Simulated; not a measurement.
# Density of states of 1T-SnSe₂ bilayer

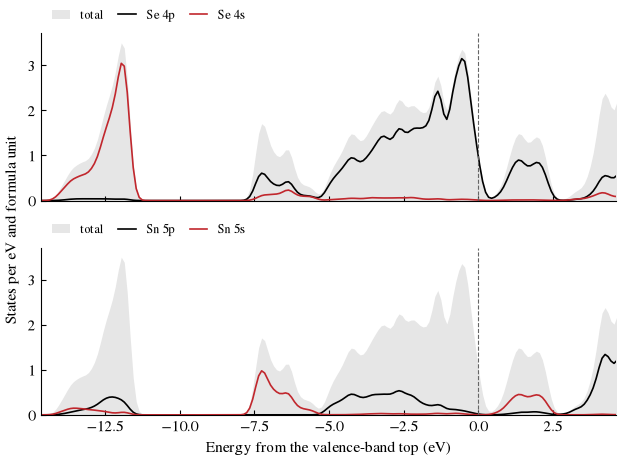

1T-SnSe₂ bilayer; a = 3.811 Å in the plane. A PBEsol calculation by the program (a plane-wave cutoff of 420 eV and 12 × 12 × 1 k-points). The curves are smoothed (Gaussian, σ = 0.15 eV). Zero is the top of the valence band.

The uppermost 1 eV of the filled states is almost purely Se 4p (94 %). Above the gap of 0.6 eV, the first 1.5 eV of empty states are mostly Se 4p (60 %) with Sn 5s (31 %). Two groups of filled states stand apart in the plot, 4.0 eV from each other: 12 electrons per formula unit between −7.6 and 0.0 eV (Se 4p leads) and 4 electrons per formula unit between −14.1 and −11.6 eV (Se 4s leads).

PBEsol as a rule gives too small a gap. Spin–orbit coupling is left out; with Se and Sn it would split and shift some states.

Run time: 16 s on 4 threads of Arm Neoverse V1, shared host (SCF, states at listed k-points, fields at the nuclei and DOS, PBEsol, SnSe2, 6 atoms, k-mesh 12×12×1, cutoff 420 eV).
